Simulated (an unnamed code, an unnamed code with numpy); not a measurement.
# AlAs: Seebeck coefficient, 600 K against p-type doping, fitted and tested on a withheld row

System: AlAs, 1 Al and 1 As in the cell, space group F-43m. Cell as run: a = 4.003, b = 4.003, c = 4.003 Å, angles 60.0, 60.0, 60.0°, 2 atoms. From the study “Band extrema and thermoelectric coefficients of AlAs”.

Method: DFT PBE, scalar-relativistic, plane waves, PAW (unnamed code). Settings shared by all rows: cutoff 420 eV, Gaussian occupations. The valence top is 3-fold degenerate, so holes have several branches whose masses depend on direction. Spin–orbit coupling, left out here, would split a branch off, which lowers the hole density of states and the p-type Seebeck coefficient. Semilocal functionals usually give gaps that are too small, and light masses that are too light along with them. Spin–orbit coupling is left out, which can shift and split bands of the heavier elements. The cell is held at the given size, where this functional leaves a pressure of 2.6 GPa; gaps, masses and elastic constants belong to that cell.

Boltzmann transport in rigid bands with a constant relaxation time, without phonon drag. Mean of the diagonal.

Results; the value marked ? is withheld:

| p-type doping (cm⁻³) | Seebeck coefficient, 600 K (μV/K) |
| --- | --- |
| 1.000e17 | ? |
| 1.000e18 | 670.2 |
| 3.000e18 | 575.5 |
| 1.000e19 | 471.9 |
| 3.000e19 | 377.6 |
| 1.000e20 | 275.1 |
| 3.000e20 | 184.9 |
| 1.000e21 | 101.9 |

Q: What Seebeck coefficient, 600 K should the row at p-type doping = 1.000e17 cm⁻³ hold? Fit a suitable law to the other rows.

**Law.** For a non-degenerate semiconductor the Seebeck coefficient moves by (k/e) ln 10 = 198 μV/K for each decade of carriers, a straight line in log10 n. Only rows with |S| over 200 μV/K (a picked bound, near the onset of degeneracy) and past any maximum of |S| are used. In symbols, S = c0 + c1 log10 n, with Seebeck coefficient, 600 K in μV/K.

**Fit.** Least squares on 5 rows: the means are 18.9908 for log10 n and 474.06 for the value; the sums about the means are Sxx = 2.50063 and Sxy = -494.165. So c1 = Sxy/Sxx = -197.616 and c0 = 474.06 − c1 × 18.9908 = 4226.94.

| p-type doping (cm⁻³) | log10 n | computed | fit | computed − fit |
| --- | --- | --- | --- | --- |
| 1.000e18 | 18 | 670.2 | 669.85 | 0.35 |
| 3.000e18 | 18.477 | 575.5 | 575.59 | -0.09 |
| 1.000e19 | 19 | 471.9 | 472.24 | -0.34 |
| 3.000e19 | 19.477 | 377.6 | 377.97 | -0.37 |
| 1.000e20 | 20 | 275.1 | 274.62 | 0.48 |

The slope is -198 μV/K a decade, 100 % of the non-degenerate 198.

**Prediction.** At p-type doping = 1.000e17 cm⁻³, log10 n = 17, so the law predicts 867.47 μV/K. The computed value is 868.6 μV/K, 1.13 above the prediction (0.1 % of it). The row lies beyond the fitted rows, so this is an extrapolation. The miss is 3.2 times the rms residual of the fit, 0.35.

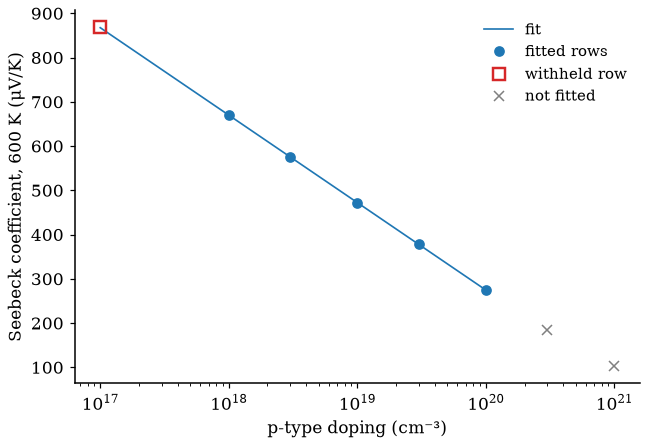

The rows, the fitted law and the withheld row.

Measured cost of this study's runs, whether or not they are used above (unnamed code, PBE, AlAs, 2 atoms, cutoff 420 eV), all on 8 threads of Arm Neoverse V2, shared host:

| run | k-mesh | dense mesh | wall time |
| --- | --- | --- | --- |
| SCF | 6×6×6 | – | 0.29 s |
| SCF | 8×8×8 | – | 0.44 s |
| SCF, dense-mesh levels and bands, from a saved state | 8×8×8 | 16×16×16 | 1.2 s |
| SCF and states at listed k-points, from a saved state | 8×8×8 | – | 1.4 s |

Each time is that of one step. Some steps read the files of earlier runs, which need not all be listed here.

[Hosts, paths, dates, database ids (printed as entryN), source tags and the programs' standing remarks are cut or masked in the printed files.]
